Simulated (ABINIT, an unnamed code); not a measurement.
# A GW chain in ABINIT: CsHgF3 (Pm-3m), part 2 of 3

Aim: the G0W0 gap of CsHgF3 (Pm-3m) on LDA, step by step.

ABINIT 10.8.3; LDA and many-body steps on it, plane waves. Known limits of the many-body steps: not at the basis limit; d shell near the gap, gap tends to lie low; no spin-orbit coupling; coarse k mesh.

So far. Step 2 (Ground state): The gap is indirect, with the least direct gap 2.14 eV higher.

## Step 3: Bands along the symmetry lines

Level of this step: DFT, LDA, plane waves, norm-conserving pseudopotentials (ABINIT).

Levels along a band path, at the cheap level, show where the edges lie and whether the meshes to come will hold them.

Contents of run.abi:

```
acell 3*1.0 Angstrom
rprim 
  4.570000000000 0.000000000000 0.000000000000
  0.000000000000 4.570000000000 0.000000000000
  0.000000000000 0.000000000000 4.570000000000
ntypat 3
znucl 55 80 9
natom 5
typat 1 2 3 3 3
xred 
  0.000000000000 0.000000000000 0.000000000000
  0.500000000000 0.500000000000 0.500000000000
  0.000000000000 0.500000000000 0.500000000000
  0.500000000000 0.000000000000 0.500000000000
  0.500000000000 0.500000000000 0.000000000000
pp_dirpath "pseudos"
pseudos "Cs.upf, Hg.upf, F.upf"
ecut 36
iscf -2
irdden 1
kptopt 0
nkpt 50
kpt 
  0.00000000 0.00000000 0.00000000
  0.00000000 0.06250000 0.00000000
  0.00000000 0.12500000 0.00000000
  0.00000000 0.18750000 0.00000000
  0.00000000 0.25000000 0.00000000
  0.00000000 0.31250000 0.00000000
  0.00000000 0.37500000 0.00000000
  0.00000000 0.43750000 0.00000000
  0.00000000 0.50000000 0.00000000
  0.06250000 0.50000000 0.00000000
  0.12500000 0.50000000 0.00000000
  0.18750000 0.50000000 0.00000000
  0.25000000 0.50000000 0.00000000
  0.31250000 0.50000000 0.00000000
  0.37500000 0.50000000 0.00000000
  0.43750000 0.50000000 0.00000000
  0.50000000 0.50000000 0.00000000
  0.43750000 0.43750000 0.00000000
  0.37500000 0.37500000 0.00000000
  0.31250000 0.31250000 0.00000000
  0.25000000 0.25000000 0.00000000
  0.18750000 0.18750000 0.00000000
  0.12500000 0.12500000 0.00000000
  0.06250000 0.06250000 0.00000000
  0.00000000 0.00000000 0.00000000
  0.06250000 0.06250000 0.06250000
  0.12500000 0.12500000 0.12500000
  0.18750000 0.18750000 0.18750000
  0.25000000 0.25000000 0.25000000
  0.31250000 0.31250000 0.31250000
  0.37500000 0.37500000 0.37500000
  0.43750000 0.43750000 0.43750000
  0.50000000 0.50000000 0.50000000
  0.43750000 0.50000000 0.43750000
  0.37500000 0.50000000 0.37500000
  0.31250000 0.50000000 0.31250000
  0.25000000 0.50000000 0.25000000
  0.18750000 0.50000000 0.18750000
  0.12500000 0.50000000 0.12500000
  0.06250000 0.50000000 0.06250000
  0.00000000 0.50000000 0.00000000
  0.50000000 0.50000000 0.50000000
  0.50000000 0.50000000 0.43750000
  0.50000000 0.50000000 0.37500000
  0.50000000 0.50000000 0.31250000
  0.50000000 0.50000000 0.25000000
  0.50000000 0.50000000 0.18750000
  0.50000000 0.50000000 0.12500000
  0.50000000 0.50000000 0.06250000
  0.50000000 0.50000000 0.00000000
istwfk *1
nband 32
nbdbuf 2
tolwfr 1e-08
nstep 40
prtwf 0
prtvol 0
indata_prefix "in"
outdata_prefix "out"
tmpdata_prefix "tmp"
```

Started as:

```console
OMP_NUM_THREADS=1 mpirun -n 4 abinit run.abi > log
```

Numbers of over 12 decimals in the logs are rounded to 6 here.

Output:

```text
.Version 10.8.3 of ABINIT. v10.8.2 released Aug 2026.

 Symmetries : space group Pm -3 m (#221); Bravais cP (primitive cubic)
[... echo of the input left out ...]
== DATASET  1 ==================================================================
-   mpi_nproc: 4, omp_nthreads: 1 (-1 if OMP is not activated)

--- !DatasetInfo
iteration_state: {dtset: 1, }
dimensions: {natom: 5, nkpt: 50, mband: 32, nsppol: 1, nspinor: 1, nspden: 1, mpw: 6704, }
cutoff_energies: {ecut:  36.0, pawecutdg:  -1.0, }
electrons: {nelect:   5.00000000E+01, charge:   0.00000000E+00, occopt:   1.00000000E+00, tsmear:   1.00000000E-02, }

 Real(R)+Recip(G) space primitive vectors, cartesian coordinates (Bohr,Bohr^-1):
 R(1)=  8.6360484  0.0000000  0.0000000  G(1)=  0.1157937  0.0000000  0.0000000
 R(2)=  0.0000000  8.6360484  0.0000000  G(2)=  0.0000000  0.1157937  0.0000000
 R(3)=  0.0000000  0.0000000  8.6360484  G(3)=  0.0000000  0.0000000  0.1157937
 Unit cell volume ucvol=  6.4408799E+02 bohr^3
 Angles (23,13,12)=  9.00000000E+01  9.00000000E+01  9.00000000E+01 degrees

 getcut: wavevector=  0.0000  0.0000  0.0000  ngfft=  48  48  48
         ecut(hartree)=     36.000   => boxcut(ratio)=   2.05783

--- Pseudopotential description ------------------------------------------------
- Cs Generated using ONCVPSP code by D. R. Hamann
- 55.00000   9.00000  201201                  znucl, zion, pspdat
12 -1012 3 -1 2328                            pspcod,pspxc,lmax,lloc,mmax
     nproj     2     2     2     2
  pspatm : epsatm=   21.68725381
         --- l  ekb(1:nproj) -->
             0    6.247599    0.778427
             1    6.343167    0.797067
             2    3.778962    0.917083
[...]
pspatm: atomic psp has been read  and splines computed

- Hg Generated using ONCVPSP code by D. R. Hamann
- 80.00000  20.00000  180309                  znucl, zion, pspdat
12 -1012 3 -1 1232                            pspcod,pspxc,lmax,lloc,mmax
     nproj     2     2     2     1
  pspatm : epsatm=   30.57019117
         --- l  ekb(1:nproj) -->
[...]
3    0.991314
 pspatm: atomic psp has been read  and splines computed

- F Generated using ONCVPSP code by D. R. Hamann
-  9.00000   7.00000  201202                  znucl, zion, pspdat
12 -1012 2 -1 824                             pspcod,pspxc,lmax,lloc,mmax
     nproj     2     2     1     0
  pspatm : epsatm=    4.94580260
         --- l  ekb(1:nproj) -->
[...]
2   -2.364936
 pspatm: atomic psp has been read  and splines computed

--------------------------------------------------------------------------------

================================================================================
 prteigrs : about to open file out_EIG
 Non-SCF case, kpt    1 (  0.00000  0.00000  0.00000), residuals and eigenvalues=
[...]
Non-SCF case, kpt   49 (  0.50000  0.50000  0.06250), residuals and eigenvalues=
[...]
4.4076E-01  4.4116E-01
 Non-SCF case, kpt   50 (  0.50000  0.50000  0.00000), residuals and eigenvalues=
[...]
8.4372E-03  8.4372E-03  1.5462E-02  1.5900E-02  1.6509E-02  1.6509E-02
  9.1291E-02  2.4179E-01  3.7687E-01  3.8819E-01  3.8819E-01  4.1998E-01
  4.3343E-01  4.3343E-01

--- !ResultsGS
iteration_state: {dtset: 1, }
comment   : Summary of ground state results
lattice_vectors:
- [  8.6360484,   0.0000000,   0.0000000, ]
- [  0.0000000,   8.6360484,   0.0000000, ]
- [  0.0000000,   0.0000000,   8.6360484, ]
lattice_lengths: [   8.63605,    8.63605,    8.63605, ]
lattice_angles: [ 90.000,  90.000,  90.000, ] # degrees, (23, 13, 12)
lattice_volume:   6.4408799E+02
convergence: {deltae:  0.000E+00, res2:  0.000E+00, residm:  9.994E-09, diffor:  0.000E+00, }
etotal    :  -2.63997381E+02
entropy   :   0.00000000E+00
fermie    :   9.12950212E-02
cartesian_stress_tensor: null
pressure_GPa: null
xred      :
- [  0.0000E+00,   0.0000E+00,   0.0000E+00, Cs]
- [  5.0000E-01,   5.0000E-01,   5.0000E-01, Hg]
- [  0.0000E+00,   5.0000E-01,   5.0000E-01,  F]
- [  5.0000E-01,   0.0000E+00,   5.0000E-01,  F]
- [  5.0000E-01,   5.0000E-01,   0.0000E+00,  F]
cartesian_forces: null
force_length_stats: {min: null, max: null, mean: null, }

 Integrated electronic density in atomic spheres:
 ------------------------------------------------
 Atom  Sphere_radius  Integrated_density
[...]
================================================================================

 ----iterations are completed or convergence reached----

 Mean square residual over all n,k,spin=   65.416E-10; max=  99.945E-10
 reduced coordinates (array xred) for    5 atoms
[...]
0.500000000000      0.000000000000      0.500000000000
       0.500000000000      0.500000000000      0.000000000000

 cartesian coordinates (angstrom) at end:
    1      0.000000     0.000000     0.000000
    2      2.285000     2.285000     2.285000
    3      0.000000     2.285000     2.285000
    4      2.285000     0.000000     2.285000
    5      2.285000     2.285000     0.000000
 length scales=  1.889726125908  1.889726125908  1.889726125908 bohr
              =  1.000000000000  1.000000000000  1.000000000000 angstroms
 prteigrs : about to open file out_EIG
 Eigenvalues (hartree) for nkpt=  50  k points:
 kpt#   1, nband= 32, wtk=  1.00000, kpt=  0.0000  0.0000  0.0000 (reduced coord)
[...]
kpt#   2, nband= 32, wtk=  1.00000, kpt=  0.0000  0.0625  0.0000 (reduced coord)
[...]
kpt#   3, nband= 32, wtk=  1.00000, kpt=  0.0000  0.1250  0.0000 (reduced coord)
[...]
kpt#  49, nband= 32, wtk=  1.00000, kpt=  0.5000  0.5000  0.0625 (reduced coord)
[...]
kpt#  50, nband= 32, wtk=  1.00000, kpt=  0.5000  0.5000  0.0000 (reduced coord)
[...]
-0.04549   -0.02266    0.00844    0.00844    0.01546    0.01590    0.01651    0.01651
   0.09129    0.24179    0.37687    0.38819    0.38819    0.41998    0.43343    0.43343

== END DATASET(S) ==============================================================
================================================================================

 -outvars: echo values of variables after computation  --------
            nband          32
             nkpt          50
          spgroup         221
 [... the other variables as echoed above ...]

 Calculation completed.
```

Numbers from this step:

```
gap                        : 0.4449 eV
k of the valence top       : 0.5, 0.5, 0.25
k of the conduction bottom : 0, 0, 0
least direct gap           : 2.582 eV
```

The gap is 0.445 eV, as in the run before at this level.

Electronic bands along the path, in eV, zero at the top of the highest filled band:

```csv
point,band 22,band 23,band 24,band 25,band 26,band 27,band 28,band 29
Γ,-2.41,-2.14,-2.14,-2.14,0.44,6.45,6.45,7.64
X,-2.45,-2.03,-1.89,-1.89,3.10,6.10,7.21,8.40
M,-2.05,-2.04,-2.04,0.00,4.09,7.77,8.08,8.08
Γ,-2.41,-2.14,-2.14,-2.14,0.44,6.45,6.45,7.64
R,-1.68,-1.68,0.00,0.00,5.38,5.92,5.92,5.92
X,-2.45,-2.03,-1.89,-1.89,3.10,6.10,7.21,8.40
jump to R,-1.68,-1.68,0.00,0.00,5.38,5.92,5.92,5.92
M,-2.05,-2.04,-2.04,0.00,4.09,7.77,8.08,8.08
```

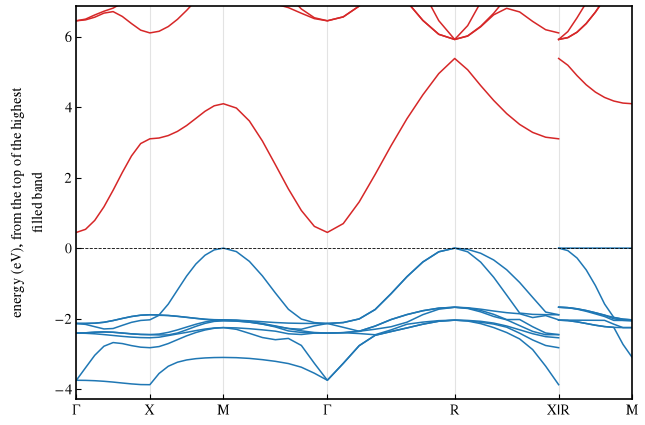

Electronic bands along the path; lines of filled and empty bands in two colours.

## Step 4: Empty states on the mesh, 2×2×2 mesh, 198 bands

The sums over transitions need many empty states on a uniform mesh; this step solves for them.

Contents of run.abi:

```
acell 3*1.0 Angstrom
rprim 
  4.570000000000 0.000000000000 0.000000000000
  0.000000000000 4.570000000000 0.000000000000
  0.000000000000 0.000000000000 4.570000000000
ntypat 3
znucl 55 80 9
natom 5
typat 1 2 3 3 3
xred 
  0.000000000000 0.000000000000 0.000000000000
  0.500000000000 0.500000000000 0.500000000000
  0.000000000000 0.500000000000 0.500000000000
  0.500000000000 0.000000000000 0.500000000000
  0.500000000000 0.500000000000 0.000000000000
pp_dirpath "pseudos"
pseudos "Cs.upf, Hg.upf, F.upf"
ecut 36
ngkpt 2 2 2
nshiftk 1
shiftk 0 0 0
kptopt 1
chksymbreak 0
iscf -2
irdden 1
istwfk *1
nband 198
nbdbuf 18
tolwfr 1e-09
nstep 60
prtvol 0
indata_prefix "in"
outdata_prefix "out"
tmpdata_prefix "tmp"
```

Output:

```text
.Version 10.8.3 of ABINIT. v10.8.2 released Aug 2026.

 Symmetries : space group Pm -3 m (#221); Bravais cP (primitive cubic)
[... echo of the input left out ...]
== DATASET  1 ==================================================================
-   mpi_nproc: 4, omp_nthreads: 1 (-1 if OMP is not activated)

--- !DatasetInfo
iteration_state: {dtset: 1, }
dimensions: {natom: 5, nkpt: 4, mband: 198, nsppol: 1, nspinor: 1, nspden: 1, mpw: 6704, }
cutoff_energies: {ecut:  36.0, pawecutdg:  -1.0, }
electrons: {nelect:   5.00000000E+01, charge:   0.00000000E+00, occopt:   1.00000000E+00, tsmear:   1.00000000E-02, }

 Real(R)+Recip(G) space primitive vectors, cartesian coordinates (Bohr,Bohr^-1):
 R(1)=  8.6360484  0.0000000  0.0000000  G(1)=  0.1157937  0.0000000  0.0000000
 R(2)=  0.0000000  8.6360484  0.0000000  G(2)=  0.0000000  0.1157937  0.0000000
 R(3)=  0.0000000  0.0000000  8.6360484  G(3)=  0.0000000  0.0000000  0.1157937
 Unit cell volume ucvol=  6.4408799E+02 bohr^3
 Angles (23,13,12)=  9.00000000E+01  9.00000000E+01  9.00000000E+01 degrees

 getcut: wavevector=  0.0000  0.0000  0.0000  ngfft=  48  48  48
         ecut(hartree)=     36.000   => boxcut(ratio)=   2.05783

--- Pseudopotential description ------------------------------------------------
- Cs Generated using ONCVPSP code by D. R. Hamann
- 55.00000   9.00000  201201                  znucl, zion, pspdat
12 -1012 3 -1 2328                            pspcod,pspxc,lmax,lloc,mmax
     nproj     2     2     2     2
  pspatm : epsatm=   21.68725381
         --- l  ekb(1:nproj) -->
             0    6.247599    0.778427
             1    6.343167    0.797067
             2    3.778962    0.917083
[...]
pspatm: atomic psp has been read  and splines computed

- Hg Generated using ONCVPSP code by D. R. Hamann
- 80.00000  20.00000  180309                  znucl, zion, pspdat
12 -1012 3 -1 1232                            pspcod,pspxc,lmax,lloc,mmax
     nproj     2     2     2     1
  pspatm : epsatm=   30.57019117
         --- l  ekb(1:nproj) -->
[...]
3    0.991314
 pspatm: atomic psp has been read  and splines computed

- F Generated using ONCVPSP code by D. R. Hamann
-  9.00000   7.00000  201202                  znucl, zion, pspdat
12 -1012 2 -1 824                             pspcod,pspxc,lmax,lloc,mmax
     nproj     2     2     1     0
  pspatm : epsatm=    4.94580260
         --- l  ekb(1:nproj) -->
[...]
2   -2.364936
 pspatm: atomic psp has been read  and splines computed

--------------------------------------------------------------------------------

================================================================================
 prteigrs : about to open file out_EIG
 Non-SCF case, kpt    1 (  0.00000  0.00000  0.00000), residuals and eigenvalues=
  5.46E-10  1.84E-10  7.98E-10  7.91E-10  1.65E-10  2.16E-10  4.11E-10  1.79E-10
  1.14E-10  1.15E-10  2.21E-10  1.86E-10  2.60E-10  2.19E-10  1.91E-10  1.77E-10
  1.61E-10  2.00E-10  2.19E-10  1.80E-10  1.49E-10  3.05E-10  1.88E-10  2.68E-10
[...]
9.00E-08  2.48E-07  5.70E-04  1.32E-03  2.10E-03  3.69E-04
 -4.0506E+00 -2.1481E+00 -2.1481E+00 -2.1481E+00 -6.8346E-01 -6.7148E-01
 -6.7148E-01 -6.0483E-01 -1.2760E-01 -1.2760E-01 -1.2760E-01 -6.9778E-02
[...]
2.8666E+00  2.8666E+00  3.0435E+00  3.0468E+00  3.0552E+00  3.0636E+00
 prteigrs : prtvol=0 or 1, do not print more k-points.

--- !ResultsGS
iteration_state: {dtset: 1, }
comment   : Summary of ground state results
lattice_vectors:
- [  8.6360484,   0.0000000,   0.0000000, ]
- [  0.0000000,   8.6360484,   0.0000000, ]
- [  0.0000000,   0.0000000,   8.6360484, ]
lattice_lengths: [   8.63605,    8.63605,    8.63605, ]
lattice_angles: [ 90.000,  90.000,  90.000, ] # degrees, (23, 13, 12)
lattice_volume:   6.4408799E+02
convergence: {deltae:  0.000E+00, res2:  0.000E+00, residm:  9.978E-10, diffor:  0.000E+00, }
etotal    :  -2.63997381E+02
entropy   :   0.00000000E+00
fermie    :   9.12950212E-02
cartesian_stress_tensor: null
pressure_GPa: null
xred      :
- [  0.0000E+00,   0.0000E+00,   0.0000E+00, Cs]
- [  5.0000E-01,   5.0000E-01,   5.0000E-01, Hg]
- [  0.0000E+00,   5.0000E-01,   5.0000E-01,  F]
- [  5.0000E-01,   0.0000E+00,   5.0000E-01,  F]
- [  5.0000E-01,   5.0000E-01,   0.0000E+00,  F]
cartesian_forces: null
force_length_stats: {min: null, max: null, mean: null, }

 Integrated electronic density in atomic spheres:
 ------------------------------------------------
 Atom  Sphere_radius  Integrated_density
[...]
================================================================================

 ----iterations are completed or convergence reached----

 Mean square residual over all n,k,spin=   42.931E-11; max=  99.781E-11
 reduced coordinates (array xred) for    5 atoms
[...]
0.500000000000      0.000000000000      0.500000000000
       0.500000000000      0.500000000000      0.000000000000

 cartesian coordinates (angstrom) at end:
    1      0.000000     0.000000     0.000000
    2      2.285000     2.285000     2.285000
    3      0.000000     2.285000     2.285000
    4      2.285000     0.000000     2.285000
    5      2.285000     2.285000     0.000000
 length scales=  1.889726125908  1.889726125908  1.889726125908 bohr
              =  1.000000000000  1.000000000000  1.000000000000 angstroms
 prteigrs : about to open file out_EIG
 Eigenvalues (hartree) for nkpt=   4  k points:
 kpt#   1, nband=198, wtk=  0.12500, kpt=  0.0000  0.0000  0.0000 (reduced coord)
[...]
2.69730    2.69730    2.69897    2.69897    2.69897    2.71728    2.81623    2.81623
   2.81623    2.83585    2.83585    2.84245    2.84245    2.85040    2.86627    2.86659
   2.86659    2.86659    3.04349    3.04684    3.05521    3.06364
 prteigrs : prtvol=0 or 1, do not print more k-points.

== END DATASET(S) ==============================================================
================================================================================

 -outvars: echo values of variables after computation  --------
            nband         198
             nkpt           4
          spgroup         221
 [... the other variables as echoed above ...]

 Calculation completed.
```

Numbers from this step:

* gap: 0.4452 eV
* k of the valence top: 0.5, 0.5, 0
* k of the conduction bottom: 0, 0, 0
* least direct gap: 2.582 eV
* k points computed: 4
* lowest point of the top converged band, above the valence top: 70.9586 eV

On this mesh the gap is 0.445 eV.

## Step 5: Screening, 2×2×2 mesh, 180 bands, screening to 176.9 eV

The RPA dielectric matrix is built and inverted for each q.

This step: RPA screening on LDA, plane waves, norm-conserving pseudopotentials.

run.abi: that of step 4 with these lines changed.

```diff
@@ -23,10 +23,11 @@
 chksymbreak 0
-iscf -2
-irdden 1
 istwfk *1
-nband 198
-nbdbuf 18
-tolwfr 1e-09
-nstep 60
-prtvol 0
+occopt 1
+irdwfk 1
+optdriver 3
+nband 180
+ecuteps 6.5
+inclvkb 2
+awtr 1
+symchi 1
 indata_prefix "in"
```

Output:

```text
.Version 10.8.3 of ABINIT. v10.8.2 released Aug 2026.

 Symmetries : space group Pm -3 m (#221); Bravais cP (primitive cubic)
[... echo of the input left out ...]
== DATASET  1 ==================================================================
-   mpi_nproc: 4, omp_nthreads: 1 (-1 if OMP is not activated)

--- !DatasetInfo
iteration_state: {dtset: 1, }
dimensions: {natom: 5, nkpt: 4, mband: 180, nsppol: 1, nspinor: 1, nspden: 1, mpw: 6704, }
cutoff_energies: {ecut:  36.0, pawecutdg:  -1.0, }
electrons: {nelect:   5.00000000E+01, charge:   0.00000000E+00, occopt:   1.00000000E+00, tsmear:   1.00000000E-02, }

 SCREENING: Calculation of the susceptibility and dielectric matrices

 Based on a program developped by R.W. Godby, V. Olevano, G. Onida, and L. Reining.
 Incorporated in ABINIT by V. Olevano, G.-M. Rignanese, and M. Torrent.
.Using double precision arithmetic ; gwpc =  8

[... cell and pseudopotentials left out ...]
--------------------------------------------------------------------------------

 ==== K-mesh for the wavefunctions ====
 Number of points in the irreducible wedge :     4
[... list of points left out ...]
 Together with 48 symmetry operations and time-reversal symmetry
 yields     8 points in the full Brillouin Zone.

 ==== Q-mesh for the screening function ====
 Number of points in the irreducible wedge :     4
[... list of points left out ...]
 Together with 48 symmetry operations and time-reversal symmetry
 yields     8 points in the full Brillouin Zone.

 setmesh: FFT mesh size selected  =    36x   36x   36
          total number of points  =        46656

 vcoul_init : cutoff-mode = AUXILIARY_FUNCTION
 q-points for optical limit:   1
     1)      0.000010    0.000020    0.000030

- screening: taking advantage of time-reversal symmetry
- Maximum band index for partially occupied states nbvw = 25
- Remaining bands to be divided among processors   nbcw = 155
- Number of bands treated by each node ~38

 Number of electrons calculated from density =   50.0000; Expected =   50.0000
 average of density, n =  0.077629
 r_s =    1.4542
 omega_plasma =   26.8762 [eV]

 calculating chi0 at frequencies [eV] :
  1    0.000000E+00    0.000000E+00
  2    0.000000E+00    2.687621E+01

--------------------------------------------------------------------------------
  q-point number  1        q = ( 0.000000, 0.000000, 0.000000) [r.l.u.]
--------------------------------------------------------------------------------
[... chi0 elements left out ...]
 For q-point:  0.000010 0.000020 0.000030
  dielectric constant =   3.3526
  dielectric constant without local fields =   3.6555

  Average fulfillment of the sum rule on Im[epsilon] for q-point    1 :     65.41  [%]
[... wings left out ...]
  q-point number  2        q = ( 0.500000, 0.000000, 0.000000) [r.l.u.]
--------------------------------------------------------------------------------
[... chi0 elements left out ...]
  Average fulfillment of the sum rule on Im[epsilon] for q-point    2 :     72.81  [%]

 [... 2 further q-points ...]
```

This step gave:

```yaml
eps_infinity_with_local_fields_on_this_mesh_along_the_program_s_q_direction: 3.353
the_same_without_local_fields: 3.655
plasma_frequency: 26.88 eV
plane_waves_in_the_screening_matrix: 485
```

Local fields lower ε∞ by 8 %. On a Γ-centred mesh this coarse the value itself is usually too large, while a short band sum pulls it down.

[end of part 2 of 3]

[Paths, hosts, dates, memory and timing lines, banners, echoed tables and standing remarks are left out of the program output.]

[Logs are printed without paths, hosts, clocks, repeated set-up lines and the standing remarks that a program may print on its own settings, such as how far it seeks lower states.]

[Runs of the session that timed out or met a known fault of the program may be left out.]

[Hosts, paths, dates, database ids (printed as entryN), source tags and the programs' standing remarks are cut or masked in the printed files.]

[G0W0 gaps are taken among the corrected bands and points alone; a level outside them can change the order at an edge.]

[Where the unnamed code stands beside ABINIT at settings called matched, ABINIT's density can come from a denser mesh and the files from another edition; pairs whose starting gaps differed by over 0.03 eV were left out, so agreement reads better than it is.]
